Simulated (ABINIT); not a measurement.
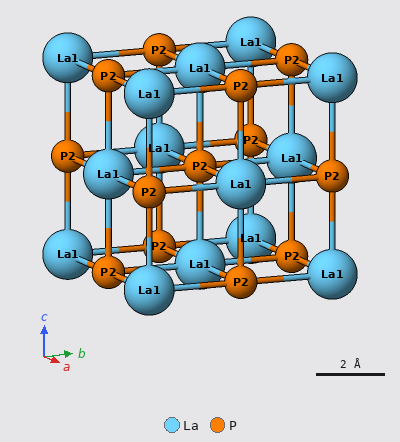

**Figure 1.** The input geometry (ball-and-stick view of the cell 4 times as large as that of the calculation, set on its symmetry axes, seen slightly off an axis; atoms are numbered from 1 in the order of the input). An atom can appear more than once, as a periodic image. Near neighbours in the periodic cell (some may lie outside the picture): La has 6 P at 2.99 Å; P has 6 La at 2.99 Å.

## Phonons q calculation, with input and output: LaP (part 1 of 3)

- system: LaP (Fm-3m, 2 atoms in the cell)
- method: Kohn-Sham DFT of a periodic cell, PBEsol, PseudoDojo NC SR PBEsol v0.4.1 standard, no spin polarisation (ABINIT 10.8.3)

The structure derives from an entry of the Crystallography Open Database.

**The input**
```
# Datasets
ndtset 3

# Pseudopotentials
pp_dirpath "./"
pseudos "La.upf, P.upf"

# Structure
acell 3*1.0
rprim
     0.0000000000     5.6487501510     5.6487501510
     5.6487501510     0.0000000000     5.6487501510
     5.6487501510     5.6487501510     0.0000000000
ntypat 2
znucl 57 15
natom 2
typat 1 2
chkprim 0
chksymtnons 0
tolsym 1.0e-6
xred
            0.0            0.0            0.0
            1/2            1/2            1/2

# Plane-wave basis
ecut 1496.626244 eV
ecutsm 0.5

# k points
ngkpt 4 4 4
nshiftk 4
shiftk
     0.5000000000     0.5000000000     0.5000000000
     0.5000000000     0.0000000000     0.0000000000
     0.0000000000     0.5000000000     0.0000000000
     0.0000000000     0.0000000000     0.5000000000

# Exchange and correlation
ixc -116133

# Bands and occupations
nband 19
occopt 3
tsmear 0.00183747

# SCF cycle
nstep 80

# Output
prteig 0
prtebands 0
prtwf 0
prtden 0
prtpot 0

# Dataset 1: ground state
kptopt1 1
tolvrs1 1.0e-15
prtwf1 1
tolwfr1 1.0e-14
nbdbuf1 4
nline1 6

# Dataset 2: atomic displacements at q = 0.5 0.0 0.5
rfphon2 1
rfatpol2 1 2
rfdir2 1 1 1
getwfk2 1
kptopt2 3
nqpt2 1
qpt2 1/2 0.0 1/2
tolvrs2 1.0e-8

# Dataset 3: atomic displacements at q = 0.5 0.5 0.5
rfphon3 1
rfatpol3 1 2
rfdir3 1 1 1
getwfk3 1
kptopt3 3
nqpt3 1
qpt3 1/2 1/2 1/2
tolvrs3 1.0e-8
```

Machine: 4 threads of Intel Xeon (Sapphire Rapids), 16 GiB of memory available, shared host.

Run as:
```bash
mpirun --bind-to none -np 4 abinit run.abi > log 2>&1
```

**The program's output**
```
.Version 10.8.3 of ABINIT
 DATASET    1 : space group Fm -3 m (#225); Bravais cF (face-center cubic)
================================================================================
 Values of the parameters that define the memory need for DATASET  1.
     intxc =       0    ionmov =       0      iscf =       7    lmnmax =       8
     lnmax =       8     mgfft =      54  mpssoang =       4    mqgrid =    3001
     natom =       2  nloc_mem =       1    nspden =       1   nspinor =       1
    nsppol =       1      nsym =      48    n1xccc =    2501    ntypat =       2
    occopt =       3   xclevel =       2
       mpw =        7041          nfft =      157464          nkpt =          10
================================================================================
================================================================================

 DATASET    2 : space group Fm -3 m (#225); Bravais cF (face-center cubic)
================================================================================
 Values of the parameters that define the memory need for DATASET  2 (RF).
     intxc =       0      iscf =       7    lmnmax =       8     lnmax =       8
     mgfft =      54  mpssoang =       4    mqgrid =    3001     natom =       2
  nloc_mem =       1    nspden =       1   nspinor =       1    nsppol =       1
      nsym =      48    n1xccc =    2501    ntypat =       2    occopt =       3
   xclevel =       2
      nfft =      157464          nkpt =         256
================================================================================
================================================================================

 DATASET    3 : space group Fm -3 m (#225); Bravais cF (face-center cubic)
================================================================================
 Values of the parameters that define the memory need for DATASET  3 (RF).
     intxc =       0      iscf =       7    lmnmax =       8     lnmax =       8
     mgfft =      54  mpssoang =       4    mqgrid =    3001     natom =       2
  nloc_mem =       1    nspden =       1   nspinor =       1    nsppol =       1
      nsym =      48    n1xccc =    2501    ntypat =       2    occopt =       3
   xclevel =       2
      nfft =      157464          nkpt =         256
================================================================================
================================================================================

--------------------------------------------------------------------------------
------------- Echo of variables that govern the present computation ------------
--------------------------------------------------------------------------------
 -outvars: echo values of preprocessed input variables --------
            acell      1.0000000000E+00  1.0000000000E+00  1.0000000000E+00 Bohr
              amu      1.38905500E+02  3.09737620E+01
          chkprim           0
      chksymtnons           0
             ecut      5.50000000E+01 Hartree
           ecutsm      5.00000000E-01 Hartree
           getwfk1          0
           getwfk2          1
           getwfk3          1
              ixc     -116133
           jdtset        1    2    3
                       outvar_i_n : Printing only first  50 k-points.
           kptopt1          1
           kptopt2          3
           kptopt3          3
         kptrlatt        4   -4    4     -4    4    4     -4   -4    4
          kptrlen      4.51900012E+01
            natom           2
            nband1         19
            nband2         19
            nband3         19
           nbdbuf1          4
           nbdbuf2          2
           nbdbuf3          2
           ndtset           3
            ngfft          54      54      54
             nkpt1         10
             nkpt2        256
             nkpt3        256
            nline1          6
            nline2          4
            nline3          4
             nqpt1          0
             nqpt2          1
             nqpt3          1
            nstep          80
             nsym          48
           ntypat           2
                       prtocc : prtvol=0, do not print more k-points.
                       prtocc : prtvol=0, do not print more k-points.
           occopt           3
        optdriver1          0
        optdriver2          1
        optdriver3          1
           prtden           0
        prtebands           0
           prteig           0
            prtwf1          1
            prtwf2          0
            prtwf3          0
              qpt1     0.00000000E+00  0.00000000E+00  0.00000000E+00
              qpt2     5.00000000E-01  0.00000000E+00  5.00000000E-01
              qpt3     5.00000000E-01  5.00000000E-01  5.00000000E-01
           rfphon1          0
           rfphon2          1
           rfphon3          1
            rprim      0.0000000000E+00  5.6487501510E+00  5.6487501510E+00
                       5.6487501510E+00  0.0000000000E+00  5.6487501510E+00
                       5.6487501510E+00  5.6487501510E+00  0.0000000000E+00
           shiftk      5.00000000E-01  5.00000000E-01  5.00000000E-01
          spgroup         225
           tolsym      1.00000000E-06
           tolvrs1     1.00000000E-15
           tolvrs2     1.00000000E-08
           tolvrs3     1.00000000E-08
           tolwfr1     1.00000000E-14
           tolwfr2     0.00000000E+00
           tolwfr3     0.00000000E+00
           tsmear      1.83747000E-03 Hartree
            typat      1  2
                       outvars : Printing only first  50 k-points.
           xangst      0.0000000000E+00  0.0000000000E+00  0.0000000000E+00
                       2.9891898480E+00  2.9891898480E+00  2.9891898480E+00
            xcart      0.0000000000E+00  0.0000000000E+00  0.0000000000E+00
                       5.6487501510E+00  5.6487501510E+00  5.6487501510E+00
             xred      0.0000000000E+00  0.0000000000E+00  0.0000000000E+00
                       5.0000000000E-01  5.0000000000E-01  5.0000000000E-01
            znucl       57.00000   15.00000

================================================================================

 chkinp: Checking input parameters for consistency, jdtset=   1.

 chkinp: Checking input parameters for consistency, jdtset=   2.

 chkinp: Checking input parameters for consistency, jdtset=   3.

================================================================================
== DATASET  1 ==================================================================

--- !DatasetInfo
iteration_state: {dtset: 1, }
dimensions: {natom: 2, nkpt: 10, mband: 19, nsppol: 1, nspinor: 1, nspden: 1, mpw: 7041, }
cutoff_energies: {ecut:  55.0, pawecutdg:  -1.0, }
electrons: {nelect:   1.60000000E+01, charge:   0.00000000E+00, occopt:   3.00000000E+00, tsmear:   1.83747000E-03, }
meta: {optdriver: 0, ionmov: 0, optcell: 0, iscf: 7, paral_kgb: 0, }
...

 Real(R)+Recip(G) space primitive vectors, cartesian coordinates (Bohr,Bohr^-1):
 R(1)=  0.0000000  5.6487502  5.6487502  G(1)= -0.0885152  0.0885152  0.0885152
 R(2)=  5.6487502  0.0000000  5.6487502  G(2)=  0.0885152 -0.0885152  0.0885152
 R(3)=  5.6487502  5.6487502  0.0000000  G(3)=  0.0885152  0.0885152 -0.0885152
 Unit cell volume ucvol=  3.6048491E+02 bohr^3
 Angles (23,13,12)=  6.00000000E+01  6.00000000E+01  6.00000000E+01 degrees

 getcut: wavevector=  0.0000  0.0000  0.0000  ngfft=  54  54  54
         ecut(hartree)=     55.000   => boxcut(ratio)=   2.02548

--- Pseudopotential description ------------------------------------------------
- pspini: atom type   1  psp file is ./La.upf
  57.00000  11.00000  180301                  znucl, zion, pspdat
12 -116133 3 -1 1812                          pspcod,pspxc,lmax,lloc,mmax
     nproj     2     2     2     2

- pspini: atom type   2  psp file is ./P.upf
  15.00000   5.00000  180301                  znucl, zion, pspdat
12 -116133 2 -1 1298                          pspcod,pspxc,lmax,lloc,mmax
     nproj     2     2     2     0

   5.82360466E+02                                ecore*ucvol(ha*bohr**3)
--------------------------------------------------------------------------------

================================================================================

--- !BeginCycle
iteration_state: {dtset: 1, }
solver: {iscf: 7, nstep: 80, nline: 6, wfoptalg: 0, }
tolerances: {tolwfr: 1.00E-14, tolvrs: 1.00E-15, }
...

     iter   Etot(hartree)      deltaE(h)  residm     vres2
 ETOT  1  -42.091071269599    -4.209E+01 9.893E-02 3.010E+02
 ETOT  2  -42.139263891288    -4.819E-02 6.738E-03 1.385E+02
 ETOT  3  -42.148294369292    -9.030E-03 1.198E-03 1.145E+00
 ETOT  4  -42.148479354653    -1.850E-04 2.098E-03 1.891E-01
 ETOT  5  -42.148492767343    -1.341E-05 2.464E-04 2.339E-03
 ETOT  6  -42.148492931573    -1.642E-07 2.470E-04 1.247E-04
 ETOT  7  -42.148492940118    -8.545E-09 8.617E-05 8.812E-08
 ETOT  8  -42.148492940132    -1.349E-11 5.001E-05 8.859E-10
 ETOT  9  -42.148492940130     2.068E-12 6.279E-05 9.319E-11
 ETOT 10  -42.148492940133    -3.041E-12 3.441E-05 2.180E-12
 ETOT 11  -42.148492940130     2.217E-12 2.516E-05 3.420E-13
 ETOT 12  -42.148492940133    -2.203E-12 1.044E-05 2.558E-14
 ETOT 13  -42.148492940131     1.975E-12 6.867E-06 1.723E-15
 ETOT 14  -42.148492940130     3.197E-13 2.624E-06 2.012E-17
 ETOT 15  -42.148492940132    -1.812E-12 1.713E-06 7.460E-17
 ETOT 16  -42.148492940132     3.695E-13 6.333E-07 2.395E-16
 ETOT 17  -42.148492940131     6.821E-13 4.171E-07 2.404E-16
 ETOT 18  -42.148492940131     3.553E-13 1.516E-07 1.773E-16
 ETOT 19  -42.148492940129     1.855E-12 1.009E-07 2.119E-16
 ETOT 20  -42.148492940131    -1.570E-12 3.627E-08 3.028E-16
 ETOT 21  -42.148492940130     7.603E-13 2.439E-08 3.129E-16
 ETOT 22  -42.148492940130     1.421E-13 8.694E-09 2.251E-16
 ETOT 23  -42.148492940131    -1.450E-12 5.900E-09 3.873E-17
 ETOT 24  -42.148492940131    -4.263E-13 2.089E-09 7.652E-19
 ETOT 25  -42.148492940132    -1.279E-13 1.429E-09 1.331E-18
 ETOT 26  -42.148492940132     8.527E-14 5.031E-10 5.989E-19
 ETOT 27  -42.148492940132    -7.461E-13 3.466E-10 4.574E-19
 ETOT 28  -42.148492940131     1.144E-12 1.214E-10 7.577E-19
 ETOT 29  -42.148492940131    -7.816E-14 8.413E-11 5.765E-19
 ETOT 30  -42.148492940132    -3.624E-13 2.935E-11 5.496E-21
 ETOT 31  -42.148492940132    -2.132E-13 2.044E-11 6.151E-21
 ETOT 32  -42.148492940132     8.527E-14 7.103E-12 5.270E-21
 ETOT 33  -42.148492940132    -1.279E-13 4.968E-12 1.730E-20
 ETOT 34  -42.148492940132    -8.527E-14 1.721E-12 6.205E-20
 ETOT 35  -42.148492940132     3.482E-13 1.208E-12 3.257E-22
 ETOT 36  -42.148492940132     3.553E-14 4.173E-13 6.672E-21
 ETOT 37  -42.148492940132    -1.563E-13 2.939E-13 4.309E-21
 ETOT 38  -42.148492940132    -1.208E-13 1.013E-13 1.078E-20
 ETOT 39  -42.148492940132     2.203E-13 7.152E-14 1.147E-21
 ETOT 40  -42.148492940132    -1.208E-13 2.460E-14 1.906E-21
 ETOT 41  -42.148492940132    -1.279E-13 1.741E-14 1.106E-22
 ETOT 42  -42.148492940132     2.132E-14 9.981E-15 5.247E-22

 At SCF step   42  max residual=  9.98E-15 < tolwfr=  1.00E-14 AND vres2   =  5.25E-22 < tolvrs=  1.00E-15 =>converged.

 Cartesian components of stress tensor (hartree/bohr^3)
  sigma(1 1)= -8.47173785E-07  sigma(3 2)=  0.00000000E+00
  sigma(2 2)= -8.47173785E-07  sigma(3 1)=  0.00000000E+00
  sigma(3 3)= -8.47173785E-07  sigma(2 1)=  0.00000000E+00

--- !ResultsGS
iteration_state: {dtset: 1, }
comment   : Summary of ground state results
lattice_vectors:
- [  0.0000000,   5.6487502,   5.6487502, ]
- [  5.6487502,   0.0000000,   5.6487502, ]
- [  5.6487502,   5.6487502,   0.0000000, ]
lattice_lengths: [   7.98854,    7.98854,    7.98854, ]
lattice_angles: [ 60.000,  60.000,  60.000, ] # degrees, (23, 13, 12)
lattice_volume:   3.6048491E+02
convergence: {deltae:  2.132E-14, res2:  5.247E-22, residm:  9.981E-15, diffor: null, }
etotal    :  -4.21484929E+01
entropy   :   0.00000000E+00
fermie    :   2.42350479E-01
cartesian_stress_tensor: # hartree/bohr^3
- [ -8.47173785E-07,   0.00000000E+00,   0.00000000E+00, ]
- [  0.00000000E+00,  -8.47173785E-07,   0.00000000E+00, ]
- [  0.00000000E+00,   0.00000000E+00,  -8.47173785E-07, ]
pressure_GPa:   2.4925E-02
xred      :
- [  0.0000E+00,   0.0000E+00,   0.0000E+00, La]
- [  5.0000E-01,   5.0000E-01,   5.0000E-01,  P]
cartesian_forces: # hartree/bohr
- [ -0.00000000E+00,  -0.00000000E+00,  -0.00000000E+00, ]
- [ -0.00000000E+00,  -0.00000000E+00,  -0.00000000E+00, ]
force_length_stats: {min:   0.00000000E+00, max:   0.00000000E+00, mean:   0.00000000E+00, }
...

 Integrated electronic density in atomic spheres:
 ------------------------------------------------
 Atom  Sphere_radius  Integrated_density
    1        2.00000          6.04944574
    2        2.00000          2.76265126
================================================================================

 ----iterations are completed or convergence reached----

 Mean square residual over all n,k,spin=   51.903E-16; max=  99.815E-16
 reduced coordinates (array xred) for    2 atoms
       0.000000000000      0.000000000000      0.000000000000
       0.500000000000      0.500000000000      0.500000000000
 rms dE/dt=  0.0000E+00; max dE/dt=  0.0000E+00; dE/dt below (all hartree)
    1       0.000000000000      0.000000000000      0.000000000000
    2       0.000000000000      0.000000000000      0.000000000000

 cartesian coordinates (angstrom) at end:
    1      0.00000000000000     0.00000000000000     0.00000000000000
    2      2.98918984796618     2.98918984796618     2.98918984796618

 cartesian forces (hartree/bohr) at end:
    1     -0.00000000000000    -0.00000000000000    -0.00000000000000
    2     -0.00000000000000    -0.00000000000000    -0.00000000000000
 frms,max,avg= 0.0000000E+00 0.0000000E+00   0.000E+00  0.000E+00  0.000E+00 h/b

 cartesian forces (eV/Angstrom) at end:
    1     -0.00000000000000    -0.00000000000000    -0.00000000000000
    2     -0.00000000000000    -0.00000000000000    -0.00000000000000
 frms,max,avg= 0.0000000E+00 0.0000000E+00   0.000E+00  0.000E+00  0.000E+00 e/A
 length scales=  1.000000000000  1.000000000000  1.000000000000 bohr
              =  0.529177210544  0.529177210544  0.529177210544 angstroms
 Fermi (or HOMO) energy (hartree) =   0.24235   Average Vxc (hartree)=  -0.37279
 Eigenvalues (hartree) for nkpt=  10  k points:
 kpt#   1, nband= 19, wtk=  0.09375, kpt= -0.1250 -0.2500  0.0000 (reduced coord)
  -0.92290   -0.32974   -0.32009   -0.31956   -0.07599    0.17199    0.21409    0.21987
   0.28523    0.33320    0.33604    0.34724    0.35127    0.35289    0.36127    0.36676
   0.37379    0.39474    0.41603
      occupation numbers for kpt#   1
   2.00000    2.00000    2.00000    2.00000    2.00000    2.00000    2.00000    1.99999
   0.00000    0.00000    0.00000    0.00000    0.00000    0.00000    0.00000    0.00000
   0.00000    0.00000    0.00000
 prteigrs : prtvol=0 or 1, do not print more k-points.

--- !EnergyTerms
iteration_state     : {dtset: 1, }
comment             : Components of total free energy in Hartree
kinetic             :  1.10281697313033E+01
hartree             :  4.10290300061016E+00
xc                  : -1.03984612116751E+01
Ewald energy        : -3.49307572053842E+01
psp_core            :  1.61549192473748E+00
local_psp           : -1.83788635049805E+01
non_local_psp       :  4.81302571379205E+00
internal            : -4.21484915515968E+01
'-kT*entropy'       : -1.38853500747911E-06
total_energy        : -4.21484929401318E+01
total_energy_eV     : -1.14691892107993E+03
band_energy         : -2.80817997293915E+00
...

 Cartesian components of stress tensor (hartree/bohr^3)
  sigma(1 1)= -8.47173785E-07  sigma(3 2)=  0.00000000E+00
  sigma(2 2)= -8.47173785E-07  sigma(3 1)=  0.00000000E+00
  sigma(3 3)= -8.47173785E-07  sigma(2 1)=  0.00000000E+00

-Cartesian components of stress tensor (GPa)         [Pressure=  2.4925E-02 GPa]
- sigma(1 1)= -2.49247133E-02  sigma(3 2)=  0.00000000E+00
- sigma(2 2)= -2.49247133E-02  sigma(3 1)=  0.00000000E+00
- sigma(3 3)= -2.49247133E-02  sigma(2 1)=  0.00000000E+00

================================================================================
== DATASET  2 ==================================================================

--- !DatasetInfo
iteration_state: {dtset: 2, }
dimensions: {natom: 2, nkpt: 256, mband: 19, nsppol: 1, nspinor: 1, nspden: 1, mpw: 7041, }
cutoff_energies: {ecut:  55.0, pawecutdg:  -1.0, }
electrons: {nelect:   1.60000000E+01, charge:   0.00000000E+00, occopt:   3.00000000E+00, tsmear:   1.83747000E-03, }
meta: {optdriver: 1, rfphon: 1, }
...

 mkfilename : getwfk/=0, take file _WFK from output of DATASET   1.
```
